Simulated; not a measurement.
# LiZr3N2: from a guess to a relaxed structure, part 2 of 4

The task: take a trial cell of LiZr3N2 to zero force and stress.

DFT PBE, scalar-relativistic, plane waves, PAW.

## Step 3: Coarse relaxation

input.yaml

```yaml
crystal:
  lattice:
    - [2.48672928, -4.15873837, 0.0]
    - [2.48672928, 4.15873837, 0.0]
    - [0.0, 0.0, 3.88832677]
  atoms:
    - { symbol: Li, position: [0.5, 0.5, 0.0] }
    - { symbol: Zr, position: [0.1610669, 0.8389331, 0.0] }
    - { symbol: Zr, position: [0.8389331, 0.1610669, 0.0] }
    - { symbol: Zr, position: [0.0, 0.0, 0.5] }
    - { symbol: "N", position: [0.0, 0.5, 0.5] }
    - { symbol: "N", position: [0.5, 0.0, 0.5] }
basis:
  ecutwfc: 420
kpoints:
  mp_grid: { grid: [4, 4, 4] }
hamiltonian:
  xc: pbe
scf:
  occupations: { method: gaussian, width: 0.1 }
  lower_state_search: "off"
output:
  forces: true
  stress: true
  eigenvalues: true
relax:
  adjacent_minimum: "off"
  f_tol: 0.04
  max_steps: 70
  cell: { stress_tol: 0.4 }
```

Run with:

```
dft run input.yaml --threads 1 --pin off --max-ram 2560MiB --backend cpu --events-out ev --progress --plain --runs-dir out
```

The program printed:

```text
Warning: RAYON_NUM_THREADS=1 ignored (pool sized by the plan → 1); use --threads N
Engine: dft, x86_64-unknown-linux-gnu
Pseudopotentials: kind: paw
Pseudopotential: Li, paw, valence charge 3, recommended cutoff 420 eV (normal), Li.paw
Pseudopotential: Zr, paw, valence charge 12, recommended cutoff 420 eV (normal), Zr.paw
Pseudopotential: N, paw, valence charge 5, recommended cutoff 420 eV (normal), N.paw
Functional definition: PBE
  parameter kappa = 0.804
  parameter beta = 0.06672455060314922
  exchange = pbe_x(kappa = kappa, mu = beta*pi^2/3)
  correlation = pbe_c(beta = beta)
Crystal: 6 atoms, lattice volume = 80.423 Å³
Basis set: ecut = 420 eV, 1589 PW (Γ), exchange–correlation on 72×72×54 points (8 copies of the dense FFT grid, shifted against one another)
Bands: 31, of which v1, the nominal top of the filled ones, is band 25 counted from 1 (24 counted from 0)
Symmetry: 8 space group operations
Space group: Cmmm (ITA 65), of the structure as read, at distance tolerance 4.3e-5 Å
k-points: 21 of 64
Non-local potential: Li, projectors of the file, l = 0: 3, l = 1: 2, l = 2: 1
Non-local potential: Zr, projectors of the file, l = 0: 3, l = 1: 2, l = 2: 2, l = 3: 2
Non-local potential: N, projectors of the file, l = 0: 2, l = 1: 2, l = 2: 1
PAW form: soft (Blöchl's): semilocal exchange-correlation on the pseudo side does not see the compensation charge
PAW one-centre angular grid: Li, 110 points (default); XC on 64 Gauss nodes
PAW one-centre angular grid: Zr, 590 points (default); XC on 64 Gauss nodes
PAW one-centre angular grid: N, 110 points (default); XC on 64 Gauss nodes
Initial density: superposition of atomic densities (neutral atoms: chi_scale 0, normalization atom), corrected by the library's trained network
Initial wavefunctions: pseudopotential atomic-orbital guess
Functional: x = pbe(κ = 0.804, μ = 0.2195149727645171), c = pbe(β = 0.06672455060314922)
SCF iter   1: F=—  HF=-13519.369654 eV  |F-HF|=—  |Δ(HF+E_count)|=         —  Δρ=2.94e-2  dr2=8.95e-1  ethr=1.77e-3  ⟨swp⟩=5.2  Hψ=2719  notcnv=0
preconditioner: auto → Kerker (q_TF=auto, 2.512 Å⁻¹)  [metal: Δε(μ)=0.029 eV  Ē_g=6.776 eV  σ=0.100 eV  W_gap=0.16  n_scr=20 (ndim 8)  ℏωp=19.9 eV  f_vac=0.002  D(μ)=3.48/eV (n_scr^D=26)]
SCF iter   2: F=—  HF=-13519.261309 eV  |F-HF|=—  |Δ(HF+E_count)|=   1.08e-1  Δρ=1.20e-2  dr2=1.79e-1  ethr=1.77e-3  ⟨swp⟩=1.0  Hψ=820  notcnv=0  defer=4
SCF iter   3: F=—  HF=-13519.230499 eV  |F-HF|=—  |Δ(HF+E_count)|=   3.08e-2  Δρ=2.48e-3  dr2=7.05e-3  ethr=3.64e-4  ⟨swp⟩=2.2  Hψ=855  notcnv=0  defer=19
SCF iter   4: F=—  HF=-13519.229328 eV  |F-HF|=—  |Δ(HF+E_count)|=   1.17e-3  Δρ=6.39e-4  dr2=8.91e-4  ethr=1.44e-5  ⟨swp⟩=2.2  Hψ=839  notcnv=0  defer=19
SCF iter   5: F=—  HF=-13519.229241 eV  |F-HF|=—  |Δ(HF+E_count)|=   8.72e-5  Δρ=2.66e-4  dr2=1.12e-4  ethr=1.82e-6  ⟨swp⟩=2.1  Hψ=744  notcnv=0  defer=19
SCF iter   6: F=—  HF=-13519.229256 eV  |F-HF|=—  |Δ(HF+E_count)|=   1.53e-5  Δρ=7.64e-5  dr2=6.68e-6  ethr=2.29e-7  ⟨swp⟩=2.0  Hψ=763  notcnv=0  defer=19
SCF iter   7: F=—  HF=-13519.229246 eV  |F-HF|=—  |Δ(HF+E_count)|=   9.55e-6  Δρ=1.79e-5  dr2=3.30e-7  ethr=1.36e-8  ⟨swp⟩=2.0  Hψ=818  notcnv=0  defer=32
SCF iter   8: F=-13519.229246 eV  HF=-13519.229246 eV  |F-HF|=3.04e-10  |Δ(HF+E_count)|=   1.63e-7  Δρ=4.32e-6  dr2=2.31e-8  ethr=2.04e-10  ⟨swp⟩=9.3  Hψ=2581  notcnv=0
SCF 1 converged in 8 iterations: F = -13519.229246 eV  dr2 = 2.31e-8
relax step   1: F+E_penalty+E_count = -13519.22924639 eV  Δ(F+E_penalty+E_count) = +0.000e0 eV  max|allowed force component| = 7.428e0 eV/Å  Δτ_max = 0.0000 Å  P = +29.957 GPa  Ω = 80.423 Å³  (8 SCF iters, dr2 threshold 1.00e-7 eV, accepted)
Crystal: 6 atoms, lattice volume = 86.050 Å³
Basis set: ecut = 420 eV, 1699 PW (Γ), exchange–correlation on 72×72×54 points (8 copies of the dense FFT grid, shifted against one another)
Initial density: handed on by an earlier stage of this run
Initial wavefunctions: those handed on with the density
SCF iter   1: F=—  HF=-13523.126619 eV  |F-HF|=—  |Δ(HF+E_count)|=         —  Δρ=6.64e-2  dr2=9.33e0  ethr=3.10e-3  ⟨swp⟩=8.0  Hψ=3173  notcnv=0
preconditioner: auto → LDOS  [metal: Δε(μ)=0.012 eV  Ē_g=6.793 eV  σ=0.100 eV  W_gap=0.07  n_scr=22 (ndim 8)  ℏωp=19.2 eV  f_vac=0.012  D(μ)=6.51/eV (n_scr^D=70)  β→1.0]
SCF iter   2: F=—  HF=-13522.018637 eV  |F-HF|=—  |Δ(HF+E_count)|=    1.11e0  Δρ=3.42e-2  dr2=8.71e-1  ethr=3.10e-3  ⟨swp⟩=3.0  Hψ=1382  notcnv=0  defer=23
SCF iter   3: F=—  HF=-13521.951820 eV  |F-HF|=—  |Δ(HF+E_count)|=   6.68e-2  Δρ=1.31e-2  dr2=2.41e-1  ethr=1.78e-3  ⟨swp⟩=2.2  Hψ=1248  notcnv=0  defer=25
SCF iter   4: F=—  HF=-13521.929703 eV  |F-HF|=—  |Δ(HF+E_count)|=   2.21e-2  Δρ=7.02e-3  dr2=6.38e-2  ethr=4.93e-4  ⟨swp⟩=2.4  Hψ=1080  notcnv=0  defer=25
SCF iter   5: F=—  HF=-13521.922316 eV  |F-HF|=—  |Δ(HF+E_count)|=   7.39e-3  Δρ=2.62e-3  dr2=6.47e-3  ethr=1.30e-4  ⟨swp⟩=2.1  Hψ=827  notcnv=0  defer=25
SCF iter   6: F=—  HF=-13521.921872 eV  |F-HF|=—  |Δ(HF+E_count)|=   4.44e-4  Δρ=5.39e-4  dr2=2.87e-4  ethr=1.32e-5  ⟨swp⟩=2.3  Hψ=901  notcnv=0  defer=25
SCF iter   7: F=—  HF=-13521.921928 eV  |F-HF|=—  |Δ(HF+E_count)|=   5.59e-5  Δρ=1.34e-4  dr2=1.70e-5  ethr=5.85e-7  ⟨swp⟩=2.0  Hψ=866  notcnv=0  defer=25
SCF iter   8: F=—  HF=-13521.921929 eV  |F-HF|=—  |Δ(HF+E_count)|=   1.19e-6  Δρ=3.57e-5  dr2=1.28e-6  ethr=3.46e-8  ⟨swp⟩=2.4  Hψ=1012  notcnv=0  defer=25
SCF iter   9: F=-13521.921929 eV  HF=-13521.921929 eV  |F-HF|=1.23e-8  |Δ(HF+E_count)|=   1.08e-8  Δρ=7.99e-6  dr2=5.51e-8  ethr=1.22e-9  ⟨swp⟩=9.5  Hψ=2800  notcnv=0
the search or the solves at the SCF's close seem to have found levels that the self-consistency loop had missed (the run counts 1). By its estimate they hold under 1e-12 electrons; where the run keeps them, the occupations were computed again with them
SCF 2 converged in 9 iterations: F = -13521.921929 eV  dr2 = 5.51e-8
relax step   2: F+E_penalty+E_count = -13521.92192926 eV  Δ(F+E_penalty+E_count) = -2.693e0 eV  max|allowed force component| = 2.935e0 eV/Å  Δτ_max = 0.1999 Å  P = +11.792 GPa  Ω = 86.050 Å³  energy of the carried Pulay correction = -9.259e-3 eV  (9 SCF iters, dr2 threshold 6.00e-7 eV, accepted)
Crystal: 6 atoms, lattice volume = 90.613 Å³
Basis set: ecut = 420 eV, 1775 PW (Γ), exchange–correlation on 72×72×54 points (8 copies of the dense FFT grid, shifted against one another)
SCF iter   1: F=—  HF=-13523.622929 eV  |F-HF|=—  |Δ(HF+E_count)|=         —  Δρ=4.27e-2  dr2=3.56e0  ethr=3.10e-3  ⟨swp⟩=7.7  Hψ=3053  notcnv=0
preconditioner: auto → LDOS  [metal: Δε(μ)=0.063 eV  Ē_g=6.600 eV  σ=0.100 eV  W_gap=0.33  n_scr=22 (ndim 8)  ℏωp=18.7 eV  f_vac=0.012  D(μ)=4.63/eV (n_scr^D=44)  β→1.0]
SCF iter   2: F=—  HF=-13523.108055 eV  |F-HF|=—  |Δ(HF+E_count)|=   5.15e-1  Δρ=2.68e-2  dr2=6.25e-1  ethr=3.10e-3  ⟨swp⟩=2.2  Hψ=1136  notcnv=0  defer=25
SCF iter   3: F=—  HF=-13523.058053 eV  |F-HF|=—  |Δ(HF+E_count)|=   5.00e-2  Δρ=6.98e-3  dr2=8.08e-2  ethr=1.28e-3  ⟨swp⟩=2.0  Hψ=1054  notcnv=0  defer=25
SCF iter   4: F=—  HF=-13523.048169 eV  |F-HF|=—  |Δ(HF+E_count)|=   9.88e-3  Δρ=1.59e-3  dr2=2.64e-3  ethr=1.65e-4  ⟨swp⟩=1.6  Hψ=804  notcnv=0  defer=25
SCF iter   5: F=—  HF=-13523.048053 eV  |F-HF|=—  |Δ(HF+E_count)|=   1.17e-4  Δρ=5.42e-4  dr2=2.93e-4  ethr=5.39e-6  ⟨swp⟩=2.3  Hψ=919  notcnv=0  defer=25
SCF iter   6: F=—  HF=-13523.048078 eV  |F-HF|=—  |Δ(HF+E_count)|=   2.49e-5  Δρ=1.21e-4  dr2=1.72e-5  ethr=5.98e-7  ⟨swp⟩=2.0  Hψ=838  notcnv=0  defer=25
SCF iter   7: F=—  HF=-13523.048076 eV  |F-HF|=—  |Δ(HF+E_count)|=   1.87e-6  Δρ=3.54e-5  dr2=1.19e-6  ethr=3.50e-8  ⟨swp⟩=2.0  Hψ=1034  notcnv=0  defer=25
SCF iter   8: F=-13523.048076 eV  HF=-13523.048076 eV  |F-HF|=3.91e-8  |Δ(HF+E_count)|=   3.17e-7  Δρ=1.06e-5  dr2=1.42e-7  ethr=1.22e-9  ⟨swp⟩=9.4  Hψ=2619  notcnv=0
SCF 3 converged in 8 iterations: F = -13523.048076 eV  dr2 = 1.42e-7
relax step   3: F+E_penalty+E_count = -13523.04807605 eV  Δ(F+E_penalty+E_count) = -1.126e0 eV  max|allowed force component| = 2.039e0 eV/Å  Δτ_max = 0.1410 Å  P = +2.934 GPa  Ω = 90.613 Å³  energy of the carried Pulay correction = -1.632e-2 eV  (8 SCF iters, dr2 threshold 6.00e-7 eV, accepted)
[... from here on, the SCF cycles and remarks between the steps are left out ...]
relax step   4: F+E_penalty+E_count = -13524.37558184 eV  Δ(F+E_penalty+E_count) = -1.328e0 eV  max|allowed force component| = 1.235e0 eV/Å  Δτ_max = 0.1669 Å  P = +0.670 GPa  Ω = 92.069 Å³  energy of the carried Pulay correction = -1.850e-2 eV  (8 SCF iters, dr2 threshold 6.00e-7 eV, accepted)
relax step   5: F+E_penalty+E_count = -13525.33728770 eV  Δ(F+E_penalty+E_count) = -9.617e-1 eV  max|allowed force component| = 8.042e-1 eV/Å  Δτ_max = 0.1159 Å  P = +2.970 GPa  Ω = 91.726 Å³  energy of the carried Pulay correction = -1.799e-2 eV  (8 SCF iters, dr2 threshold 6.00e-7 eV, accepted)
relax step   6: F+E_penalty+E_count = -13526.07235831 eV  Δ(F+E_penalty+E_count) = -7.351e-1 eV  max|allowed force component| = 4.924e-1 eV/Å  Δτ_max = 0.1039 Å  P = +4.914 GPa  Ω = 92.290 Å³  energy of the carried Pulay correction = -1.882e-2 eV  (8 SCF iters, dr2 threshold 6.00e-7 eV, accepted)
relax step   7: F+E_penalty+E_count = -13526.55403020 eV  Δ(F+E_penalty+E_count) = -4.817e-1 eV  max|allowed force component| = 2.378e-1 eV/Å  Δτ_max = 0.0691 Å  P = +4.123 GPa  Ω = 94.243 Å³  energy of the carried Pulay correction = -2.168e-2 eV  (8 SCF iters, dr2 threshold 6.00e-7 eV, accepted)
relax step   8: F+E_penalty+E_count = -13526.73876246 eV  Δ(F+E_penalty+E_count) = -1.847e-1 eV  max|allowed force component| = 6.694e-2 eV/Å  Δτ_max = 0.0274 Å  P = +2.844 GPa  Ω = 96.672 Å³  energy of the carried Pulay correction = -2.514e-2 eV  (7 SCF iters, dr2 threshold 6.00e-7 eV, accepted)
relax step   9: F+E_penalty+E_count = -13526.75813650 eV  Δ(F+E_penalty+E_count) = -1.937e-2 eV  max|allowed force component| = 9.396e-2 eV/Å  Δτ_max = 0.0088 Å  P = +0.975 GPa  Ω = 98.434 Å³  energy of the carried Pulay correction = -2.760e-2 eV  (6 SCF iters, dr2 threshold 6.00e-7 eV, accepted)
relax step  10: F+E_penalty+E_count = -13526.76087852 eV  Δ(F+E_penalty+E_count) = -2.742e-3 eV  max|allowed force component| = 1.211e-1 eV/Å  Δτ_max = 0.0257 Å  P = -0.539 GPa  Ω = 99.297 Å³  energy of the carried Pulay correction = -2.878e-2 eV  (7 SCF iters, dr2 threshold 6.00e-7 eV, accepted)
relax step  11: F+E_penalty+E_count = -13526.76364297 eV  Δ(F+E_penalty+E_count) = -2.764e-3 eV  max|allowed force component| = 4.012e-3 eV/Å  Δτ_max = 0.0139 Å  P = -0.009 GPa  Ω = 99.221 Å³  energy of the carried Pulay correction = -2.868e-2 eV  (6 SCF iters, dr2 threshold 6.00e-7 eV, accepted)
relax step  12: F+E_penalty+E_count = -13527.16074082 eV  Δ(F+E_penalty+E_count) = -3.971e-1 eV  max|allowed force component| = 2.845e-3 eV/Å  Δτ_max = 0.0000 Å  P = +3.414 GPa  Ω = 99.221 Å³  stress off target by 5.80e0 GPa  SCF on the basis re-selected at this cell (its energy is not comparable with the rows above)  (7 SCF iters)
relax step  13: F+E_penalty+E_count = -13527.26971732 eV  Δ(F+E_penalty+E_count) = -1.090e-1 eV  max|allowed force component| = 3.100e-2 eV/Å  Δτ_max = 0.0042 Å  P = +1.636 GPa  Ω = 102.998 Å³  energy of the carried Pulay correction = -5.185e-3 eV  (7 SCF iters, dr2 threshold 6.00e-7 eV, accepted)
relax step  14: F+E_penalty+E_count = -13527.27110984 eV  Δ(F+E_penalty+E_count) = -1.393e-3 eV  max|allowed force component| = 2.271e-2 eV/Å  Δτ_max = 0.0371 Å  P = -0.370 GPa  Ω = 107.655 Å³  energy of the carried Pulay correction = -1.383e-2 eV  (6 SCF iters, dr2 threshold 6.00e-7 eV, accepted)
relax step  15: F+E_penalty+E_count = -13527.28320955 eV  Δ(F+E_penalty+E_count) = -1.210e-2 eV  max|allowed force component| = 1.280e-2 eV/Å  Δτ_max = 0.0122 Å  P = +0.107 GPa  Ω = 106.045 Å³  energy of the carried Pulay correction = -1.052e-2 eV  (6 SCF iters, dr2 threshold 6.00e-7 eV, accepted)
iter 1 solved again at ethr=8.35e-8 eV; its pass at ethr=3.10e-3 eV (dr2=4.09e-5 eV) is discarded
SCF iter   1: F=—  HF=-13527.296827 eV  |F-HF|=—  |Δ(HF+E_count)|=         —  Δρ=3.79e-4  dr2=2.47e-5  ethr=8.35e-8  ⟨swp⟩=3.0  Hψ=4559  notcnv=0
preconditioner: auto → Kerker (q_TF=auto, 2.399 Å⁻¹)  [metal: Δε(μ)=0.031 eV  Ē_g=6.387 eV  σ=0.100 eV  W_gap=0.17  n_scr=32 (ndim 8)  ℏωp=17.3 eV  f_vac=0.000  D(μ)=4.41/eV (n_scr^D=32)]
SCF iter   2: F=—  HF=-13527.296969 eV  |F-HF|=—  |Δ(HF+E_count)|=   1.42e-4  Δρ=1.92e-4  dr2=5.75e-6  ethr=5.03e-8  ⟨swp⟩=2.0  Hψ=856  notcnv=0
SCF iter   3: F=—  HF=-13527.297008 eV  |F-HF|=—  |Δ(HF+E_count)|=   3.91e-5  Δρ=8.43e-5  dr2=8.71e-7  ethr=1.17e-8  ⟨swp⟩=2.0  Hψ=839  notcnv=0
SCF iter   4: F=—  HF=-13527.297018 eV  |F-HF|=—  |Δ(HF+E_count)|=   1.07e-5  Δρ=4.45e-6  dr2=3.57e-8  ethr=1.78e-9  ⟨swp⟩=2.0  Hψ=896  notcnv=0
SCF iter   5: F=—  HF=-13527.297018 eV  |F-HF|=—  |Δ(HF+E_count)|=   3.19e-9  Δρ=1.90e-6  dr2=5.32e-9  ethr=7.29e-11  ⟨swp⟩=2.0  Hψ=705  notcnv=0
SCF iter   6: F=-13527.297018 eV  HF=-13527.297018 eV  |F-HF|=1.86e-10  |Δ(HF+E_count)|=   1.12e-9  Δρ=4.31e-7  dr2=4.79e-10  ethr=7.84e-12  ⟨swp⟩=4.0  Hψ=1917  notcnv=0
SCF 16 converged in 6 iterations: F = -13527.297018 eV  dr2 = 4.79e-10
relax step  16: F+E_penalty+E_count = -13527.29701845 eV  Δ(F+E_penalty+E_count) = -1.381e-2 eV  max|allowed force component| = 1.260e-2 eV/Å  Δτ_max = 0.0000 Å  P = +0.141 GPa  Ω = 106.045 Å³  stress off target by 3.34e-1 GPa  SCF on the basis re-selected at this cell (its energy is not comparable with the rows above)  (6 SCF iters)
basis re-selected at this cell: Δ(F+E_penalty+E_count) = -1.381e-2 eV, ΔP = +0.035 GPa vs the last step (what re-selecting the basis moved, of the pressure what is left beyond the Pulay correction that the steps carried, after the strain that the cell walked since its last selection, with what the two solves' SCF thresholds leave and, on support functions, any second-order correction that the steps lacked; it is no measure of the basis error at this ecutwfc). This SCF's stress stands 3.34e-1 GPa from its target on what of the cell is left free (relax.cell.stress_tol is 4.00e-1 GPa) and its largest allowed force component is 1.26e-2 eV/Å (relax.f_tol is 4.00e-2 eV/Å): within both
SCF converged after 6 iterations
Free energy (F): -13527.297018 eV
Harris-Foulkes:  -13527.297018 eV  (|F-HF|=1.86e-10)
Internal energy: -13527.274981 eV  (E = F + TS)
E sigma→0 (E₀):  -13527.285999 eV
Entropy (-TS):   -0.022038 eV (-3.673 meV/atom)
Fermi energy:    10.611616 eV
--- Per-component energies (eV) ---
  E_band       = -464.966544
  E_kinetic    = 1280.973674
  E_local      = -3252.886748  (includes V_loc(G=0)·N_el)
  E_nonlocal   = 296.100008
  E_hartree    = 1119.856225
  E_xc         = -615.564200
  E_vxc        = -738.898704  (∫ρ·V_xc dr)
  E_paw        = -9136.117944  (= ΣΔE_a)
  E_vpaw       = -289.966880  (= ΣTr[D̂ρ^β])
  E_aug_tail   = 0.000284  (compensation charges beyond the density's cutoff)
  E_ewald      = -3219.636280
  E_smearing   = -0.022038  (= −TS)
  E_closure    = 0.000000  (closes the sum)
  Σ components = -13527.297018   (vs F -13527.297018, Δ=0.00e0)
--- Forces (eV/Å), atoms counted from 1 ---
  atom   1  Li    -0.00000000    -0.00000000     0.00000000
  atom   2  Zr     0.00000000    -0.01260409     0.00000000
  atom   3  Zr    -0.00000000     0.01260409     0.00000000
  atom   4  Zr     0.00000000     0.00000000     0.00000000
  atom   5  N      0.00000000     0.00000000     0.00000000
  atom   6  N     -0.00000000    -0.00000000     0.00000000
  max |Σ_I F_I| component: 3.16e-30 eV/Å
--- Stress (GPa, compression-positive) ---
        0.333849      -0.000000      -0.000000
       -0.000000      -0.028619       0.000000
       -0.000000       0.000000       0.118655
  P = ⅓ Tr σ = 0.1413 GPa (1.413 kbar)
--- Band table (eV; the first three rows and the last of 21) ---
  k-point 0: bands = ["-38.7943", "-38.1981", "-38.0980", "-35.8606", "-16.9616", "-16.9218", "-16.9156", "-16.3281", "-16.2604", "-16.2506", "-15.9965", "-15.8757", "-15.8446", "-4.2440", "-2.2842", "4.5327", "5.6414", "6.0280", "6.8902", "6.9920", "8.9113", "8.9491", "9.1104", "9.6602", "10.7483", "10.9167", "11.1669", "12.2035", "12.5249", "13.4652", "13.7270"]
  k-point 1: bands = ["-38.7665", "-38.1637", "-38.0650", "-35.8584", "-16.8906", "-16.8553", "-16.8374", "-16.6358", "-16.4643", "-16.2735", "-16.1989", "-16.1935", "-15.8182", "-3.3433", "-3.2413", "6.0675", "6.3056", "6.5845", "6.7055", "6.9671", "7.2728", "7.9420", "9.8446", "10.1306", "10.7275", "11.0983", "11.6365", "11.7251", "11.9731", "12.9159", "13.2795"]
  k-point 2: bands = ["-38.7384", "-38.1289", "-38.0316", "-35.8562", "-16.9095", "-16.8917", "-16.8591", "-16.8312", "-16.7069", "-16.5055", "-16.2746", "-16.1569", "-15.7596", "-4.0335", "-2.3287", "4.6621", "6.1022", "6.1243", "8.0253", "8.2008", "8.2229", "8.8771", "9.2516", "9.2877", "9.9216", "10.6411", "11.9269", "12.1802", "12.4986", "13.2199", "14.2408"]
  k-point 20: bands = ["-38.7384", "-38.1285", "-38.0319", "-35.8562", "-16.9950", "-16.9176", "-16.8593", "-16.7071", "-16.6530", "-16.5791", "-16.2392", "-16.1835", "-15.7596", "-4.0261", "-2.3080", "4.6580", "5.5764", "6.1169", "7.8671", "7.9564", "8.0684", "8.8146", "10.0220", "10.4199", "10.5910", "10.9796", "11.4768", "12.0248", "13.0378", "13.1067", "13.2187"]
--- Relaxed structure (14 steps of the walk, 14 accepted, 2 SCFs on fresh bases) ---
  F+E_penalty+E_count = -13527.29701845 eV   max|allowed force component| = 1.260e-2 eV/Å   (the final SCF, on the basis selected at the relaxed cell)
  cell:  # Å, volume = 106.0449 Å³
    - [3.0292151169941217, -5.566159735990499, 0.0]
    - [3.0292151169941217, 5.566159735990499, 0.0]
    - [0.0, 0.0, 3.144660863806594]
  atoms:
    - { symbol: Li, position: [0.49999999999999994, 0.49999999999999994, 0.0] }
    - { symbol: Zr, position: [0.2570186425517059, 0.742981357448294, 0.0] }
    - { symbol: Zr, position: [0.742981357448294, 0.2570186425517059, 0.0] }
    - { symbol: Zr, position: [-5.214091755839424e-19, 5.214091755839426e-19, 0.49999999999999994] }
    - { symbol: N, position: [-2.7755575615628914e-17, 0.5, 0.49999999999999994] }
    - { symbol: N, position: [0.5, -2.7755575615628914e-17, 0.49999999999999994] }
```

Run time: 2.5 min. Hardware: 1 thread of Intel Xeon at 2.50GHz (Skylake/Cascade Lake), shared host; peak memory 0.43 GiB.

Step by step:

| step | E - E(step 1) (eV/cell) | largest force component (eV/Å) | pressure (GPa) | volume (Å³) |
| --- | --- | --- | --- | --- |
| 1 | 0.0000 | 7.4277 | 29.96 | 80.42 |
| 2 | -2.6927 | 2.9354 | 11.79 | 86.05 |
| 3 | -3.8188 | 2.0386 | 2.93 | 90.61 |
| 4 | -5.1463 | 1.2346 | 0.67 | 92.07 |
| 5 | -6.1080 | 0.8042 | 2.97 | 91.73 |
| 6 | -6.8431 | 0.4924 | 4.91 | 92.29 |
| 7 | -7.3248 | 0.2378 | 4.12 | 94.24 |
| 8 | -7.5095 | 0.0669 | 2.84 | 96.67 |
| 9 | -7.5289 | 0.0940 | 0.97 | 98.43 |
| 10 | -7.5316 | 0.1211 | -0.54 | 99.30 |
| 11 | -7.5344 | 0.0040 | -0.01 | 99.22 |
| 12 | -7.9315 | 0.0028 | 3.41 | 99.22 |
| 13 | -8.0405 | 0.0310 | 1.64 | 103.00 |
| 14 | -8.0419 | 0.0227 | -0.37 | 107.65 |
| 15 | -8.0540 | 0.0128 | 0.11 | 106.04 |
| 16 | -8.0678 | 0.0126 | 0.14 | 106.04 |

Step 1 is the start. Steps 12, 16 each repeat the geometry before them on a plane-wave basis chosen anew, so the energy can jump there without any move.

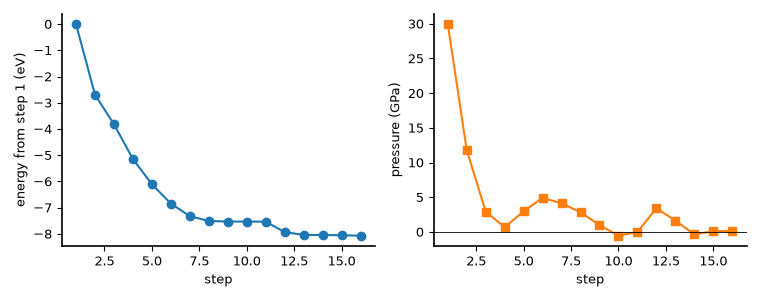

Energy and pressure along the relaxation.

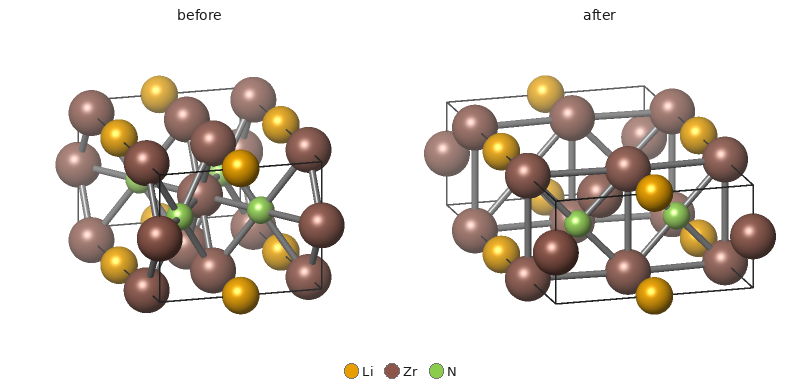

The structure before (left) and after (right) the relaxation, drawn at the same scale.

Lengths and angles in the start's conventional setting:

|  | before | after | change |
| --- | --- | --- | --- |
| a (Å) | 4.973 | 6.058 | +21.8 % |
| b (Å) | 8.317 | 11.132 | +33.8 % |
| c (Å) | 3.888 | 3.145 | -19.1 % |
| volume (Å³/atom) | 13.40 | 17.67 | +31.9 % |
| shortest distance (Å) | 2.361 | 2.185 | -7.5 % |
| space group (0.01 Å) | Cmmm | Cmmm | same |

The run keeps the 8 symmetry operations of the start, so it could not have lowered the symmetry.

[end of part 2 of 4]
